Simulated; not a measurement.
**Si3H+ (quintet): one geometry, many settings**

What do other methods and options give for Si3H+ (quintet) at this geometry, and how long do they take?

Method: the settings change from run to run; program: unnamed code, Gaussian basis.

33 further runs of the same task are left out: 23 that didn't finish, 10 set aside as unsound or not needed.

## Step 1: The system

The geometry is a PBE0/def2-TZVP stationary point (not a proven minimum) of the parent state, kept for this charge and spin.

4 atoms, charge 1, spin multiplicity 5.

Atoms are counted from 1 here; the program's logs count them from 0.

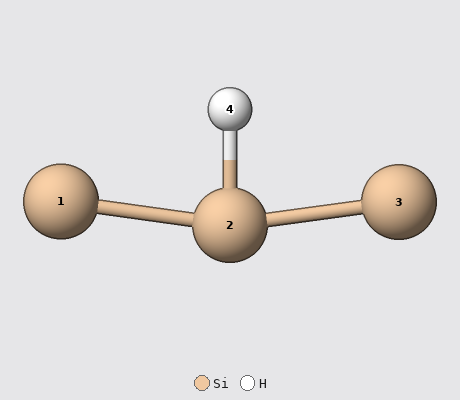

The geometry (silicon light orange, hydrogen white); atoms are numbered from 1 in the order of the file.

Coordinates:

```xyz
4
charge 1, multiplicity 5
Si    0.0000    0.0881    2.2585
Si    0.0000   -0.2237    0.0000
Si    0.0000    0.0881   -2.2585
H     0.0000    1.3262    0.0000
```

## Step 2: CCSD(T)/cc-pVDZ

File in.yaml:

```yaml
crystal:
  periodic: [false, false, false]
  atoms:
    - {symbol: Si, position_ang: [0.000000, 0.088052, 2.258518]}
    - {symbol: Si, position_ang: [0.000000, -0.223700, 0.000000]}
    - {symbol: Si, position_ang: [0.000000, 0.088052, -2.258518]}
    - {symbol: H, position_ang: [0.000000, 1.326212, 0.000000]}
basis:
  gaussian: {orbitals: cc-pVDZ}
total_charge: 1
magnetization: {spin_polarized: true, initial_magnetization: 4}
hamiltonian: {xc: {name: PBE}}
correlation: {method: ccsd_t, electrons: outside_noble_gas}
```

Started as:

```
dft run in.yaml --threads 1 --pin off --events-out ev --progress --plain --max-ram 2393MiB
```

Log (excerpt; [...] marks lines left out):

```text
Functional definition: PBE
  name "PBE"
  cite "Perdew, Burke & Ernzerhof, Phys. Rev. Lett. 77, 3865 (1996) doi:10.1103/PhysRevLett.77.3865"
  parent pbe
[...]
598 factors; integrals over basis functions are off by at most 1.2e-3 eV
[...]
mean field -23623.77449244 eV, -868.1576998275 hartree, gradient 2.7e-6 eV, S^2 6.011459; 5 other end points of the search recorded, 0 dependent functions left out
15 core orbitals not correlated: weight in the atoms' cores, before any rotation towards them, 1.000 or more for the frozen orbitals, at most 0.000 for the correlated occupied ones
reference -23589.06430339 eV, -866.8821239075 hartree; 8, 4 occupied and 36, 40 virtual orbitals, 598 factors
second order -6.88079149 eV of doubles, -0.36724073 eV of singles
cycle   1  -7.10908135 eV  change    -1.0e0 eV  update   1.0e-1
[...]
cycle  13  -7.63448058 eV  change    4.7e-6 eV  update   2.6e-6
perturbative correction -0.56810822 eV, -0.0208775919 hartree
WARN: these amplitudes may be one of several solutions (largest doubles amplitude 0.15, level shift 3.11 eV)
Total energy: -23597.26689218 eV, -867.1835634858 hartree
```

Wall time 15 s (1 thread of AMD EPYC, shared host).

From the report: ⟨S²⟩ of the determinant 6.011 (pure quintet: 6.00); correlation -8.2026 eV; T1 0.019; largest double amplitude 0.15. The orbitals are Kohn-Sham ones, so correlation energy and T1 don't compare with those on Hartree-Fock orbitals. The report flags that the cluster equations may have other roots.

## Step 3: CASSCF(8,8)/6-31G

File in.yaml:

```yaml
crystal:
  periodic: [false, false, false]
  atoms:
    - {symbol: Si, position_ang: [0.000000, 0.088052, 2.258518]}
    - {symbol: Si, position_ang: [0.000000, -0.223700, 0.000000]}
    - {symbol: Si, position_ang: [0.000000, 0.088052, -2.258518]}
    - {symbol: H, position_ang: [0.000000, 1.326212, 0.000000]}
basis:
  gaussian: {orbitals: 6-31G}
total_charge: 1
magnetization: {spin_polarized: false, initial_magnetization: 4}
correlation: {active_space: {window: {electrons: 8, orbitals: 8}, states: [{multiplicity: 5, weights: [1, 1, 0.5]}, {multiplicity: 7, weights: [1]}], root: 1}}
accuracy: high
output: {forces: true}
```

The command is unchanged.

Log (excerpt; [...] marks lines left out):

```text
Functional definition: HF
  name "HF"
  cite "Fock, Z. Phys. 61, 126 (1930) doi:10.1007/BF01340294"
  parent pbe
[...]
861 factors; integrals over basis functions are off by at most 3.5e-9 eV
[...]
mean field -23587.14759167 eV, -866.8116860510 hartree, gradient 5.4e-8 eV, S^2 6.000000; 21 other end points of the search recorded, 0 dependent functions left out
reference -23587.14759167 eV, -866.8116860510 hartree; 23, 19 occupied and 18, 22 virtual orbitals, 861 factors
state -23588.08007919 eV, -866.8459543355 hartree
state -23587.52777247 eV, -866.8256574378 hartree
state -23587.10818166 eV, -866.8102377599 hartree
state -23585.71915844 eV, -866.7591920980 hartree
[...]
Total energy: -23587.52777247 eV, -866.8256574378 hartree
Atom 0 at     0.000000     0.088052     2.258518 Å, force    -0.000000    -0.617428     1.538844 eV/Å
Atom 1 at     0.000000    -0.223700     0.000000 Å, force     0.000000     0.850941    -0.000000 eV/Å
Atom 2 at     0.000000     0.088052    -2.258518 Å, force    -0.000000    -0.617428    -1.538844 eV/Å
Atom 3 at     0.000000     1.326212     0.000000 Å, force    -0.000000     0.383916     0.000000 eV/Å
Dipole moment:     0.000000    -0.042355     0.000000 e Å
```

Run time: 51 s. Hardware: 1 thread of AMD EPYC, shared host.

From the report: 784 determinants; active occupations (of the averaged states) 1.96, 1.52, 1.17, 0.98, 0.88, 0.77, 0.68, 0.04.

## Step 4: BCCD(T)/def2-SVP

File in.yaml:

```yaml
crystal:
  periodic: [false, false, false]
  atoms:
    - {symbol: Si, position_ang: [0.000000, 0.088052, 2.258518]}
    - {symbol: Si, position_ang: [0.000000, -0.223700, 0.000000]}
    - {symbol: Si, position_ang: [0.000000, 0.088052, -2.258518]}
    - {symbol: H, position_ang: [0.000000, 1.326212, 0.000000]}
basis:
  gaussian: {orbitals: def2-SVP}
total_charge: 1
magnetization: {spin_polarized: true, initial_magnetization: 4}
hamiltonian: {xc: {name: r2SCAN}}
correlation: {method: bccd_t, electrons: outside_noble_gas, diis_vectors: 12}
```

Launched as before.

Log (excerpt; [...] marks lines left out):

```text
Functional definition: r2SCAN
  name "r2SCAN"
  cite "Furness, Kaplan, Ning, Perdew & Sun, J. Phys. Chem. Lett. 11, 8208 (2020) doi:10.1021/acs.jpclett.0c02405"
  cite "Furness, Kaplan, Ning, Perdew & Sun, J. Phys. Chem. Lett. 11, 9248 (2020) doi:10.1021/acs.jpclett.0c03077"
  parent r2scan
[...]
551 factors; integrals over basis functions are off by at most 1.4e-3 eV
[...]
mean field -23625.65572085 eV, -868.2268336965 hartree, gradient 1.6e-6 eV, S^2 6.022618; 3 other end points of the search recorded, 0 dependent functions left out
15 core orbitals not correlated: weight in the atoms' cores, before any rotation towards them, 1.000 or more for the frozen orbitals, at most 0.000 for the correlated occupied ones
reference -23581.39680139 eV, -866.6003484063 hartree; 8, 4 occupied and 36, 40 virtual orbitals, 551 factors
second order -6.77963831 eV of doubles, -0.28563875 eV of singles
cycle   1  -6.95076214 eV  change    -1.0e0 eV  update   1.0e-1
[...]
cycle  14  -7.47899163 eV  change    1.6e-6 eV  update   1.6e-6
perturbative correction -0.55842225 eV, -0.0205216391 hartree
WARN: these amplitudes may be one of several solutions (largest doubles amplitude 0.16, level shift 3.14 eV)
Total energy: -23589.43421527 eV, -866.8957179184 hartree
```

Wall time 25 s (1 thread of AMD EPYC, shared host).

From the report: ⟨S²⟩ of the determinant 6.023 (pure quintet: 6.00); correlation -8.0374 eV; largest double amplitude 0.16. The report flags that the cluster equations may have other roots.

## Step 5: CCSD(T) on UHF/cc-pVDZ

in.yaml, as its differences from that of step 4:

```diff
@@ -8,6 +8,7 @@
 basis:
-  gaussian: {orbitals: def2-SVP}
+  gaussian: {orbitals: cc-pVDZ}
 total_charge: 1
 magnetization: {spin_polarized: true, initial_magnetization: 4}
-hamiltonian: {xc: {name: r2SCAN}}
-correlation: {method: bccd_t, electrons: outside_noble_gas, diis_vectors: 12}
+correlation: {method: ccsd_t, electrons: outside_noble_gas}
+scf: {lower_state_search: light}
+output: {forces: true}
```

Same command.

Log (excerpt; [...] marks lines left out):

```text
Functional definition: HF
  name "HF"
  cite "Fock, Z. Phys. 61, 126 (1930) doi:10.1007/BF01340294"
  parent pbe
[...]
598 factors; integrals over basis functions are off by at most 1.2e-3 eV
[...]
mean field -23590.37152885 eV, -866.9301635572 hartree, gradient 2.6e-6 eV, S^2 6.040041; 23 other end points of the search recorded, 0 dependent functions left out
determinant -23590.37152885 eV, -866.9301635572 hartree, with singles and doubles -23596.88076342 eV, -867.1693735154 hartree
determinant -23589.89815096 eV, -866.9127672407 hartree, with singles and doubles -23596.95415608 eV, -867.1720706459 hartree
determinant -23589.59930243 eV, -866.9017847595 hartree, with singles and doubles -23596.12396479 eV, -867.1415616786 hartree
determinant -23588.99864018 eV, -866.8797108291 hartree, with singles and doubles -23595.33330022 eV, -867.1125052917 hartree
[...]
reference -23589.89815096 eV, -866.9127672407 hartree; 8, 4 occupied and 36, 40 virtual orbitals, 598 factors
second order -5.85252777 eV of doubles, -0.00000000 eV of singles
cycle   1  -6.43498832 eV  change    -1.1e0 eV  update   1.2e-1
[...]
cycle  16  -7.05976253 eV  change   -2.2e-7 eV  update   2.9e-7
perturbative correction -0.50464515 eV, -0.0185453672 hartree
WARN: these amplitudes may be one of several solutions (largest doubles amplitude 0.16, level shift 1.66 eV)
[...]
Total energy: -23597.46255864 eV, -867.1907540956 hartree
Atom 0 at     0.000000     0.088052     2.258518 Å, force    -0.000000     0.025241     0.616314 eV/Å
Atom 1 at     0.000000    -0.223700     0.000000 Å, force    -0.000000    -0.156443    -0.000000 eV/Å
Atom 2 at     0.000000     0.088052    -2.258518 Å, force    -0.000000     0.025241    -0.616314 eV/Å
Atom 3 at     0.000000     1.326212     0.000000 Å, force    -0.000000     0.105962    -0.000000 eV/Å
Dipole moment:     0.000000    -0.011500     0.000000 e Å
```

Run time: 90 s. Hardware: 1 thread of AMD EPYC, shared host.

From the report: ⟨S²⟩ of the determinant 6.152 (pure quintet: 6.00); correlation -7.5644 eV; T1 0.040; largest double amplitude 0.16. The report flags that the cluster equations may have other roots.

## Step 6: CASSCF(4,7)/6-31G

File in.yaml:

```yaml
crystal:
  periodic: [false, false, false]
  atoms:
    - {symbol: Si, position_ang: [0.000000, 0.088052, 2.258518]}
    - {symbol: Si, position_ang: [0.000000, -0.223700, 0.000000]}
    - {symbol: Si, position_ang: [0.000000, 0.088052, -2.258518]}
    - {symbol: H, position_ang: [0.000000, 1.326212, 0.000000]}
basis:
  gaussian: {orbitals: 6-31G}
total_charge: 1
magnetization: {spin_polarized: false, initial_magnetization: 4}
correlation: {active_space: {window: {electrons: 4, orbitals: 7}, states: [{multiplicity: 5, weights: [0.5, 0.5, 1, 0.5]}]}}
```

Launched as before.

Log (excerpt; [...] marks lines left out):

```text
Functional definition: HF
  name "HF"
  cite "Fock, Z. Phys. 61, 126 (1930) doi:10.1007/BF01340294"
  parent pbe
[...]
834 factors; integrals over basis functions are off by at most 8.9e-8 eV
[...]
mean field -23587.14759164 eV, -866.8116860500 hartree, gradient 6.3e-6 eV, S^2 6.000000; 21 other end points of the search recorded, 0 dependent functions left out
reference -23587.14759164 eV, -866.8116860500 hartree; 23, 19 occupied and 18, 22 virtual orbitals, 834 factors
state -23587.12073664 eV, -866.8106991469 hartree
state -23586.53365486 eV, -866.7891242895 hartree
state -23586.26979528 eV, -866.7794276287 hartree
state -23585.73613234 eV, -866.7598158775 hartree
Total energy: -23586.38602288 eV, -866.7836989142 hartree
```

Wall time 28 s (1 thread of AMD EPYC, shared host).

From the report: 35 determinants; active occupations (of the averaged states) 0.99, 0.99, 0.67, 0.55, 0.45, 0.33, 0.01.

## Step 7: All runs side by side

 † marks a result that the program doubts.

```tsv
level	correlated	functions	energy (eV)	time
CCSD(T)/cc-pVDZ (on PBE orbitals) †	outside noble gas	59	-23597.2669	15 s
CASSCF(8,8)/6-31G (excited root 1 of an average)		41	-23587.5278	51 s
BCCD(T)/def2-SVP (on r2SCAN orbitals) †	outside noble gas	59	-23589.4342	25 s
CCSD(T) on UHF/cc-pVDZ †	outside noble gas	59	-23597.4626	90 s
CASSCF(4,7)/6-31G (mean of several states)		41	-23586.3860	28 s
```

## Step 8: Summary of results

| quantity | value |
| --- | --- |
| runs | 5 |
| quickest | CCSD(T)/cc-pVDZ (on PBE orbitals) †, 15 s |
| slowest | CCSD(T) on UHF/cc-pVDZ †, 90 s |

Total energies in different bases, with other cores or another treatment of relativity can't be set against each other. CCSD(T) on UHF/cc-pVDZ † took 6 times as long as CCSD(T)/cc-pVDZ (on PBE orbitals) †; the jobs differ in more than the method.
